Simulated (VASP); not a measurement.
# Cr (Chromium): accuracy against cost in the k-mesh and SCF solver, part 2 of 3

How sensitive are energy and pressure of Cr (Chromium) to the k-mesh and SCF solver? The series runs use PBE. The start is a cell from a database of measured crystal structures.

VASP 6.6.1; PBE, spin-polarised from a ferromagnetic start (one magnetic atom a cell); plane waves and PAW (Cr_pv).

So far. Step 6 (K-mesh: 9 9 9): Against the run before the energy moves by -32.32 meV an atom and the pressure by +0.02 GPa, after 14 cycles in 1.6 s.

## 7. K-mesh: 13 13 13

The input, INCAR:

```
SYSTEM = Cr
PREC = Accurate
ENCUT = 400
EDIFF = 1E-06
NELM = 100
ISMEAR = -1
SIGMA = 0.05
LREAL = .FALSE.
ALGO = Normal
GGA = PE
NBANDS = 12
ISPIN = 2
MAGMOM = 3
LMAXMIX = 4
LORBIT = 11
LWAVE = .FALSE.
LCHARG = .FALSE.
KPAR = 2
ISIF = 2
```

The input, POSCAR:

```
Cr
1.0
   -1.4419500000      1.4419500000      1.4419500000
    1.4419500000     -1.4419500000      1.4419500000
    1.4419500000      1.4419500000     -1.4419500000
Cr
1
Direct
    0.0000000000      0.0000000000      0.0000000000
```

The input, KPOINTS:

```
Automatic mesh
0
Gamma
13 13 13
0 0 0
```

Potentials, in the order of the species: Cr_pv (PBE family, release 64).

Launch:

```bash
$ mpirun -np 2 vasp_std
```

The program printed:

```text
[... set-up lines as in an earlier step ...]
 entering main loop
       N       E                     dE             d eps       ncg     rms          rms(c)
DAV:   1     0.692939406000E+02    0.69294E+02   -0.60040E+03  4080   0.948E+02
DAV:   2    -0.870697820688E+01   -0.78001E+02   -0.75310E+02  4128   0.268E+02
DAV:   3    -0.974242790362E+01   -0.10354E+01   -0.10299E+01  4448   0.373E+01
DAV:   4    -0.974766930124E+01   -0.52414E-02   -0.52413E-02  4328   0.262E+00
[...]
DAV:  12    -0.950331263076E+01    0.11346E-05   -0.12128E-06  3408   0.114E-02    0.716E-03
DAV:  13    -0.950331077783E+01    0.18529E-05   -0.41977E-07  2168   0.686E-03    0.127E-03
DAV:  14    -0.950331051548E+01    0.26236E-06   -0.24786E-08  2028   0.223E-03
   1 F= -.95033105E+01 E0= -.95017584E+01  d E =-.310432E-02  mag=    -0.0000
```

The job ended after 2.4 s (2 MPI ranks of Intel Xeon 6975P-C (Granite Rapids), shared host; peak memory 0.23 GiB; 4 s of CPU time).

OUTCAR, selected parts (step 7):

```text
  Total       -0.8145288     -0.8145288     -0.8145288      0.0000000     -0.0000000      0.0000000
  in kB     -108.8194246   -108.8194246   -108.8194246      0.0000000     -0.0000000      0.0000000
  external PRESSURE =    -108.8194246 kB  Pullay stress =       0.0000000 kB

 POSITION                                       TOTAL-FORCE (eV/Angst)
 -----------------------------------------------------------------------------------
      0.00000      0.00000      0.00000        -0.000000     -0.000000     -0.000000
 -----------------------------------------------------------------------------------
    total drift:                                0.000000      0.000000     -0.000000

  FREE ENERGIE OF THE ION-ELECTRON SYSTEM (eV)
  ---------------------------------------------------
  free  energy   TOTEN  =        -9.5033105155 eV

  energy  without entropy=       -9.5002061937  energy(sigma->0) =       -9.50175835

[... 2 parts as in an earlier step ...]

[... 2 further parts left out ...]
[key lines of the parts left out:]
E-fermi :  10.4750
```

Against the run before the energy moves by +1.98 meV an atom and the pressure by +0.09 GPa, after 14 cycles in 2.4 s.

## 8. K-mesh: 16 16 16

INCAR is that of step 7.

POSCAR is that of step 7.

The input, KPOINTS:

```
Automatic mesh
0
Gamma
16 16 16
0 0 0
```

Launch:

```bash
$ mpirun -np 2 vasp_std
```

The program printed:

```text
[... set-up lines as in an earlier step ...]
 entering main loop
       N       E                     dE             d eps       ncg     rms          rms(c)
DAV:   1     0.700738732187E+02    0.70074E+02   -0.59605E+03  7044   0.943E+02
DAV:   2    -0.869787353549E+01   -0.78772E+02   -0.75991E+02  7140   0.268E+02
DAV:   3    -0.974101578705E+01   -0.10431E+01   -0.10368E+01  7688   0.374E+01
DAV:   4    -0.974636394529E+01   -0.53482E-02   -0.53478E-02  7480   0.264E+00
[...]
DAV:  10    -0.949951880544E+01   -0.33136E-03   -0.40018E-04  7216   0.225E-01    0.529E-02
DAV:  11    -0.949953461108E+01   -0.15806E-04   -0.22118E-05  7704   0.434E-02    0.214E-02
DAV:  12    -0.949953391201E+01    0.69908E-06   -0.12044E-06  5376   0.952E-03
   1 F= -.94995339E+01 E0= -.94967306E+01  d E =-.560658E-02  mag=     0.0001
```

Elapsed: 3.2 s, on 2 MPI ranks; peak memory 0.24 GiB; 5.5 s of CPU time.

Parts of OUTCAR (step 8):

```text
  Total       -0.8380512     -0.8380512     -0.8380512      0.0000000      0.0000000     -0.0000000
  in kB     -111.9619750   -111.9619750   -111.9619750      0.0000000      0.0000000     -0.0000000
  external PRESSURE =    -111.9619750 kB  Pullay stress =       0.0000000 kB

  FREE ENERGIE OF THE ION-ELECTRON SYSTEM (eV)
  ---------------------------------------------------
  free  energy   TOTEN  =        -9.4995339120 eV

  energy  without entropy=       -9.4939273284  energy(sigma->0) =       -9.49673062

[... 3 parts as in an earlier step ...]

[... 2 further parts left out ...]
[key lines of the parts left out:]
E-fermi :  10.4148
```

Against the run before the energy moves by +5.03 meV an atom and the pressure by -0.31 GPa, after 12 cycles in 3.2 s.

## 9. K-mesh: 20 20 20

INCAR is that of step 8.

POSCAR is that of step 8.

The input, KPOINTS:

```
Automatic mesh
0
Gamma
20 20 20
0 0 0
```

Launch:

```bash
$ mpirun -np 2 vasp_std
```

The program printed:

```text
[... set-up lines as in an earlier step ...]
 entering main loop
       N       E                     dE             d eps       ncg     rms          rms(c)
DAV:   1     0.692811375612E+02    0.69281E+02   -0.59817E+03 12504   0.945E+02
DAV:   2    -0.868920063007E+01   -0.77970E+02   -0.75148E+02 12596   0.267E+02
DAV:   3    -0.974306103458E+01   -0.10539E+01   -0.10465E+01 13644   0.373E+01
DAV:   4    -0.974845319121E+01   -0.53922E-02   -0.53919E-02 13140   0.264E+00
[...]
DAV:  10    -0.949868708639E+01   -0.31028E-03   -0.39795E-04 12736   0.226E-01    0.515E-02
DAV:  11    -0.949870309617E+01   -0.16010E-04   -0.21100E-05 13608   0.404E-02    0.212E-02
DAV:  12    -0.949870211267E+01    0.98350E-06   -0.11368E-06  9672   0.937E-03
   1 F= -.94987021E+01 E0= -.94957984E+01  d E =-.580736E-02  mag=     0.0000
```

It took 5 s on 2 MPI ranks; peak memory 0.27 GiB.

OUTCAR, selected parts (step 9):

```text
  Total       -0.8412539     -0.8412539     -0.8412539      0.0000000      0.0000000      0.0000000
  in kB     -112.3898512   -112.3898512   -112.3898512      0.0000000      0.0000000      0.0000000
  external PRESSURE =    -112.3898512 kB  Pullay stress =       0.0000000 kB

 POSITION                                       TOTAL-FORCE (eV/Angst)
 -----------------------------------------------------------------------------------
      0.00000      0.00000      0.00000        -0.000000      0.000000      0.000000
 -----------------------------------------------------------------------------------
    total drift:                               -0.000000      0.000000      0.000000

  FREE ENERGIE OF THE ION-ELECTRON SYSTEM (eV)
  ---------------------------------------------------
  free  energy   TOTEN  =        -9.4987021127 eV

  energy  without entropy=       -9.4928947551  energy(sigma->0) =       -9.49579843

[... 2 parts as in an earlier step ...]

[... 2 further parts left out ...]
[key lines of the parts left out:]
E-fermi :  10.4612
```

Against the run before the energy moves by +0.93 meV an atom and the pressure by -0.04 GPa, after 12 cycles in 5 s.

## 10. The k-mesh series as a table

This step: convergence of PBE results with the mesh; plane waves and PAW (VASP 6.6.1).

This step runs nothing: it gathers the runs above.

Differences are taken from the run with 20 20 20. Results of the series, by row:

| setting | status | energy less the reference (meV/atom) | pressure (GPa) | moment (μB) | SCF cycles | wall time (s) |
| --- | --- | --- | --- | --- | --- | --- |
| 3 3 3 | converged | 275.7 | -1.41 | -0.3692 | 14 | 1 |
| 4 4 4 | converged | 41.63 | -11.72 | -1.35e-5 | 14 | 1.2 |
| 6 6 6 | converged | -46.11 | -12.23 | 3.40e-5 | 12 | 1.2 |
| 7 7 7 | converged | 24.38 | -10.99 | 6.67e-4 | 13 | 1.4 |
| 9 9 9 | converged | -7.941 | -10.97 | 2.00e-4 | 14 | 1.6 |
| 13 13 13 | converged | -5.96 | -10.88 | 2.44e-5 | 14 | 2.4 |
| 16 16 16 | converged | -0.9322 | -11.2 | 4.61e-4 | 12 | 3.2 |
| 20 20 20 | converged | 0 | -11.24 | 5.95e-4 | 12 | 5 |

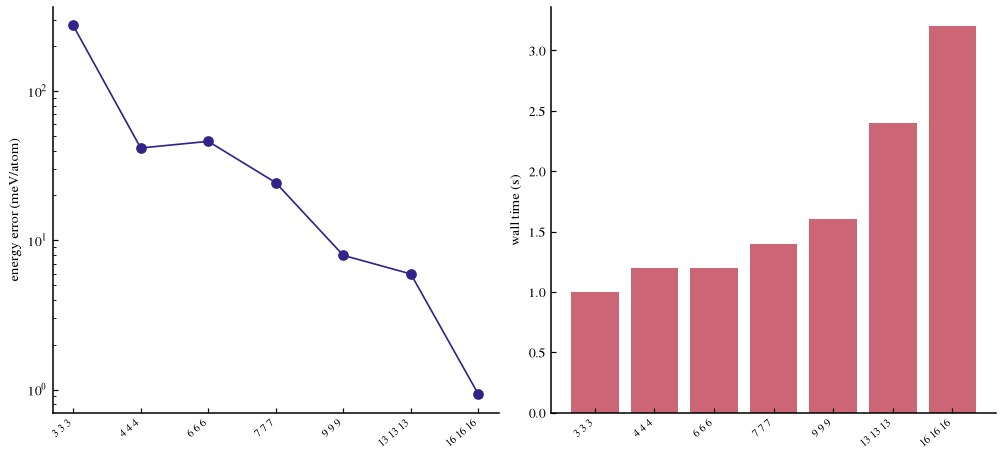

The energy error in size, against the reference run (errors under 0.01 are drawn at 0.01), and the wall time by setting.

## 11. SCF solver: ALGO = Normal

This step: PBE, spin-polarised from a ferromagnetic start (one magnetic atom a cell); plane waves and PAW (Cr_pv) (VASP 6.6.1).

All solvers should reach one answer; they differ in cycles and robustness.

INCAR is that of step 9.

POSCAR is that of step 9.

The input, KPOINTS:

```
Automatic mesh
0
Gamma
11 11 11
0 0 0
```

Launch:

```bash
$ mpirun -np 2 vasp_std
```

The program printed:

```text
[... set-up lines as in an earlier step ...]
 entering main loop
       N       E                     dE             d eps       ncg     rms          rms(c)
DAV:   1     0.713821037402E+02    0.71382E+02   -0.60697E+03  2704   0.956E+02
DAV:   2    -0.867755146275E+01   -0.80060E+02   -0.77300E+02  2748   0.270E+02
DAV:   3    -0.974351877753E+01   -0.10660E+01   -0.10555E+01  3000   0.374E+01
DAV:   4    -0.974898978287E+01   -0.54710E-02   -0.54709E-02  2844   0.265E+00
DAV:   5    -0.974905086498E+01   -0.61082E-04   -0.61081E-04  2992   0.257E-01    0.181E+01
DAV:   6    -0.944198035397E+01    0.30707E+00   -0.45775E+00  2812   0.344E+01    0.399E+00
DAV:   7    -0.948930768045E+01   -0.47327E-01   -0.17576E-01  2800   0.404E+00    0.225E+00
DAV:   8    -0.949198608152E+01   -0.26784E-02   -0.57788E-03  2816   0.109E+00    0.950E-01
DAV:   9    -0.948785947543E+01    0.41266E-02   -0.18076E-03  2844   0.596E-01    0.247E-01
DAV:  10    -0.948815349941E+01   -0.29402E-03   -0.43802E-04  2788   0.211E-01    0.512E-02
DAV:  11    -0.948816687135E+01   -0.13372E-04   -0.13214E-05  2988   0.353E-02    0.217E-02
DAV:  12    -0.948816429479E+01    0.25766E-05   -0.25866E-06  2268   0.137E-02    0.455E-03
DAV:  13    -0.948816331784E+01    0.97695E-06   -0.60114E-07  1548   0.855E-03
   1 F= -.94881633E+01 E0= -.94832770E+01  d E =-.977263E-02  mag=     0.0003
```

Run time: 2 s. Hardware: 2 MPI ranks; peak memory 0.22 GiB; 2.8 s of CPU time.

From OUTCAR (step 11):

```text
   k-points           NKPTS =     56   k-points in BZ     NKDIM =     56   number of bands    NBANDS=     12

   NELECT =      12.0000    total number of electrons

 E-fermi :  10.4386

 spin component 1
 k-point     1 :       0.0000    0.0000    0.0000
  band No.  band energies     occupation
    ...
      3     -32.3234      1.00000
      4       2.7244      1.00000
      5       9.5958      1.00000
      6       9.5958      1.00000
      7       9.5958      1.00000
      8      11.5228      0.00000
      9      11.5228      0.00000
     10      17.5566      0.00000
     11      32.4545      0.00000
     12      32.4545      0.00000

 k-point     2 :       0.0909    0.0000    0.0000
  band No.  band energies     occupation
    ...
      3     -32.3232      1.00000
      4       3.0725      1.00000
      5       9.4661      1.00000
      6       9.5695      1.00000
      7       9.8281      1.00000
      8      11.3876      0.00000
      9      11.5328      0.00000
     10      17.5570      0.00000
     11      31.5614      0.00000
     12      32.2951      0.00000

  Total       -0.7978562     -0.7978562     -0.7978562      0.0000000     -0.0000000      0.0000000
  in kB     -106.5920028   -106.5920028   -106.5920028      0.0000000     -0.0000000      0.0000000
  external PRESSURE =    -106.5920028 kB  Pullay stress =       0.0000000 kB

  FREE ENERGIE OF THE ION-ELECTRON SYSTEM (eV)
  ---------------------------------------------------
  free  energy   TOTEN  =        -9.4881633178 eV

  energy  without entropy=       -9.4783906905  energy(sigma->0) =       -9.48327700

[... 8 parts as in an earlier step ...]

[... 15 further parts left out ...]
```

The k-mesh is coarse for a metal.

Numbers from this step:

```
SCF cycles              : 13
irreducible k-points    : 56
free energy (TOTEN)     : -9.488 eV
energy at zero smearing : -9.483 eV
Fermi energy            : 10.44 eV
pressure                : -10.66 GPa
```

The series starts at -9.4833 eV an atom and -10.66 GPa, after 13 cycles in 2 s.

## 12. SCF solver: ALGO = Fast

Changes to INCAR since step 11:

```diff
@@ -8,3 +8,3 @@
 LREAL = .FALSE.
-ALGO = Normal
+ALGO = Fast
 GGA = PE
```

POSCAR is that of step 11.

KPOINTS is that of step 11.

Launch:

```bash
$ mpirun -np 2 vasp_std
```

The program printed:

```text
[... set-up lines as in an earlier step ...]
 entering main loop
       N       E                     dE             d eps       ncg     rms          rms(c)
[... 5 cycles as in an earlier step ...]
RMM:   6    -0.943956132374E+01    0.30949E+00   -0.42478E+00  2856   0.235E+01    0.396E+00
RMM:   7    -0.948901352913E+01   -0.49452E-01   -0.15114E-01  2894   0.408E+00    0.225E+00
RMM:   8    -0.949212785190E+01   -0.31143E-02   -0.89077E-03  3123   0.116E+00    0.977E-01
RMM:   9    -0.948777472112E+01    0.43531E-02   -0.21346E-03  3104   0.600E-01    0.313E-01
RMM:  10    -0.948815091942E+01   -0.37620E-03   -0.46630E-04  3029   0.276E-01    0.591E-02
RMM:  11    -0.948816801192E+01   -0.17093E-04   -0.60216E-05  3094   0.983E-02    0.212E-02
RMM:  12    -0.948816513304E+01    0.28789E-05   -0.71172E-06  2687   0.367E-02    0.911E-03
RMM:  13    -0.948816328787E+01    0.18452E-05   -0.21640E-06  2165   0.200E-02    0.250E-03
RMM:  14    -0.948816304402E+01    0.24385E-06   -0.25595E-07  1601   0.703E-03
   1 F= -.94881630E+01 E0= -.94832766E+01  d E =-.977279E-02  mag=     0.0000
```

The job ended after 2.2 s (2 MPI ranks; peak memory 0.21 GiB).

From OUTCAR (step 12):

```text
  Total       -0.7965999     -0.7965999     -0.7965999      0.0000000      0.0000000      0.0000000
  in kB     -106.4241598   -106.4241598   -106.4241598      0.0000000      0.0000000      0.0000000
  external PRESSURE =    -106.4241598 kB  Pullay stress =       0.0000000 kB

  FREE ENERGIE OF THE ION-ELECTRON SYSTEM (eV)
  ---------------------------------------------------
  free  energy   TOTEN  =        -9.4881630440 eV

  energy  without entropy=       -9.4783902551  energy(sigma->0) =       -9.48327665

 magnetization (x)
# of ion       s       p       d       tot
------------------------------------------
    1        0.000   0.000   0.000   0.000

[... 3 parts as in an earlier step ...]

[... 1 further part left out ...]
[key lines of the parts left out:]
E-fermi :  10.4386
```

Against the first of the series the energy stays within 0.01 meV an atom; the pressure moves by +0.02 GPa, after 14 cycles in 2.2 s.

## 13. SCF solver: ALGO = VeryFast

Changes to INCAR since step 12:

```diff
@@ -8,3 +8,3 @@
 LREAL = .FALSE.
-ALGO = Fast
+ALGO = VeryFast
 GGA = PE
```

POSCAR is that of step 12.

KPOINTS is that of step 12.

Launch:

```bash
$ mpirun -np 2 vasp_std
```

The program printed:

```text
[... set-up lines as in an earlier step ...]
 entering main loop
       N       E                     dE             d eps       ncg     rms          rms(c)
RMM:   1     0.219829366048E+02    0.21983E+02   -0.48810E+03  1344   0.843E+02
RMM:   2    -0.128847840925E+02   -0.34868E+02   -0.10293E+03  1344   0.269E+02
RMM:   3    -0.709488603834E+01    0.57899E+01   -0.93148E+01  1344   0.101E+02
RMM:   4    -0.923263052025E+01   -0.21377E+01   -0.11871E+01  1344   0.388E+01
[...]
RMM:  17    -0.948815261402E+01   -0.28647E-03   -0.28042E-04  3139   0.208E-01    0.576E-02
RMM:  18    -0.948816677502E+01   -0.14161E-04   -0.25007E-05  3179   0.652E-02    0.215E-02
RMM:  19    -0.948816460976E+01    0.21653E-05   -0.38982E-06  2626   0.269E-02    0.591E-03
WARNING in EDDRMM: call to ZHEGV failed, returncode =   6  3     10
RMM:  20    -0.948816316859E+01    0.14412E-05   -0.89960E-07  1894   0.134E-02    0.229E-03
RMM:  21    -0.948816308437E+01    0.84219E-07   -0.14063E-07  1612   0.525E-03
   1 F= -.94881631E+01 E0= -.94832767E+01  d E =-.977278E-02  mag=    -0.0000
```

It took 2.6 s on 2 MPI ranks; peak memory 0.22 GiB; 4 s of CPU time.

Parts of OUTCAR (step 13):

```text
  Total       -0.7956664     -0.7956664     -0.7956664     -0.0000000      0.0000000     -0.0000000
  in kB     -106.2994448   -106.2994448   -106.2994448     -0.0000000      0.0000000     -0.0000000
  external PRESSURE =    -106.2994448 kB  Pullay stress =       0.0000000 kB

 POSITION                                       TOTAL-FORCE (eV/Angst)
 -----------------------------------------------------------------------------------
      0.00000      0.00000      0.00000         0.000000     -0.000000      0.000000
 -----------------------------------------------------------------------------------
    total drift:                                0.000000      0.000000     -0.000000

  FREE ENERGIE OF THE ION-ELECTRON SYSTEM (eV)
  ---------------------------------------------------
  free  energy   TOTEN  =        -9.4881630844 eV

  energy  without entropy=       -9.4783903000  energy(sigma->0) =       -9.48327669

[... 3 parts as in an earlier step ...]

[... 1 further part left out ...]
[key lines of the parts left out:]
E-fermi :  10.4386
```

Against the first of the series the energy stays within 0.01 meV an atom; the pressure moves by +0.03 GPa, after 21 cycles in 2.6 s.

## 14. SCF solver: ALGO = All

Changes to INCAR since step 13:

```diff
@@ -8,3 +8,3 @@
 LREAL = .FALSE.
-ALGO = VeryFast
+ALGO = All
 GGA = PE
```

POSCAR is that of step 13.

KPOINTS is that of step 13.

Launch:

```bash
$ mpirun -np 2 vasp_std
```

The program printed:

```text
[... set-up lines as in an earlier step ...]
 entering main loop
       N       E                     dE             d eps       ncg     rms           ort
DAV:   1     0.713821037402E+02    0.71382E+02   -0.65006E+03   672   0.115E+03
DAV:   2    -0.867755146275E+01   -0.80060E+02   -0.77300E+02   672   0.270E+02
DAV:   3    -0.974351877753E+01   -0.10660E+01   -0.10555E+01   672   0.374E+01
DAV:   4    -0.974898978287E+01   -0.54710E-02   -0.54709E-02   672   0.265E+00
DAV:   5    -0.974905086498E+01   -0.61082E-04   -0.61081E-04   672   0.257E-01
SDA:   6    -0.639502782214E+01    0.33540E+01   -0.61081E-04   672   0.144E+02   0.000E+00
 gam= 0.000 g(H,U,f)=  0.976E+01 0.424E+01 0.378E+00 ort(H,U,f) = 0.000E+00 0.000E+00 0.000E+00
 gam= 0.000 trial= 0.400  step=  0.3189 mean=  0.4000
CGA:   7    -0.870288002631E+01   -0.23079E+01   -0.22911E+01   672   0.138E+01  -0.821E-01
 gam= 0.096 g(H,U,f)=  0.780E+00 0.460E+00 0.136E+00 ort(H,U,f) =-0.161E+01 0.144E+01 0.866E-01
 gam= 0.096 trial= 0.392  step=  0.6961 mean=  0.3919
[...]
gam= 0.244 trial= 0.561  step=  0.6795 mean=  0.5614
CGA:  17    -0.948814401392E+01   -0.41045E-04   -0.40913E-04   672   0.350E-04   0.220E-05
 gam= 0.297 g(H,U,f)=  0.261E-04 0.692E-05 0.204E-05 ort(H,U,f) =-0.323E-05 0.287E-05 0.255E-05
 gam= 0.297 trial= 0.573  step=  0.7497 mean=  0.5732
CGA:  18    -0.948815731905E+01   -0.13305E-04   -0.13381E-04   672   0.109E-04  -0.869E-06
 gam= 0.312 g(H,U,f)=  0.927E-05 0.117E-05 0.479E-06 ort(H,U,f) =-0.545E-05 0.327E-05 0.131E-05
 gam= 0.312 trial= 0.591  step=  0.8239 mean=  0.5908
CGA:  19    -0.948816153311E+01   -0.42141E-05   -0.43864E-05   672   0.355E-05  -0.148E-05
 gam= 0.325 g(H,U,f)=  0.331E-05 0.173E-06 0.692E-07 ort(H,U,f) =-0.245E-05 0.670E-06 0.293E-06
 gam= 0.325 trial= 0.614  step=  0.8099 mean=  0.6141
CGA:  20    -0.948816275560E+01   -0.12225E-05   -0.12428E-05   672   0.108E-05  -0.221E-06
 gam= 0.303 g(H,U,f)=  0.103E-05 0.353E-07 0.133E-07 ort(H,U,f) =-0.180E-06-0.584E-07 0.172E-07
 gam= 0.303 trial= 0.634  step=  0.6308 mean=  0.6337
CGA:  21    -0.948816307511E+01   -0.31951E-06   -0.31804E-06   672   0.284E-06   0.132E-06
 gam= 0.264 g(H,U,f)=  0.231E-06 0.429E-07 0.109E-07 ort(H,U,f) = 0.135E-06-0.995E-08 0.640E-08
 gam= 0.264 trial= 0.633  step=  0.5373 mean=  0.6334
 final diagonalization occupied
   1 F= -.94881631E+01 E0= -.94832766E+01  d E =-.977294E-02  mag=    -0.0003
```

It took 3 s on 2 MPI ranks; peak memory 0.23 GiB.

OUTCAR, selected parts (step 14):

```text
  Total       -0.7959815     -0.7959815     -0.7959815      0.0000000     -0.0000000      0.0000000
  in kB     -106.3415505   -106.3415505   -106.3415505      0.0000000     -0.0000000      0.0000000
  external PRESSURE =    -106.3415505 kB  Pullay stress =       0.0000000 kB

 POSITION                                       TOTAL-FORCE (eV/Angst)
 -----------------------------------------------------------------------------------
      0.00000      0.00000      0.00000        -0.000000     -0.000000      0.000000
 -----------------------------------------------------------------------------------
    total drift:                                0.000000      0.000000      0.000000

  FREE ENERGIE OF THE ION-ELECTRON SYSTEM (eV)
  ---------------------------------------------------
  free  energy   TOTEN  =        -9.4881630751 eV

  energy  without entropy=       -9.4783901325  energy(sigma->0) =       -9.48327660

 magnetization (x)
# of ion       s       p       d       tot
------------------------------------------
    1        0.000   0.000  -0.000  -0.000

[... 2 parts as in an earlier step ...]

[... 1 further part left out ...]
[key lines of the parts left out:]
E-fermi :  10.4388
```

Against the first of the series the energy stays within 0.01 meV an atom; the pressure moves by +0.03 GPa, after 21 cycles in 3 s.

(Continued in part 3 of 3.)

[Lines on the potential files, build, host, timing and source positions are cut from VASP's logs without a mark.]

[Logs are printed without paths, hosts, clocks, repeated set-up lines and the standing remarks that a program may print on its own settings, such as how far it seeks lower states.]

[Hosts, paths, dates, database ids (printed as entryN), source tags and the programs' standing remarks are cut or masked in the printed files.]

[A measured line is paired with the nearest computed mode of its activity, which favours agreement.]

[In band tables of VASP the shares of atoms and orbitals are scaled to a sum of 1 inside the atoms' spheres.]
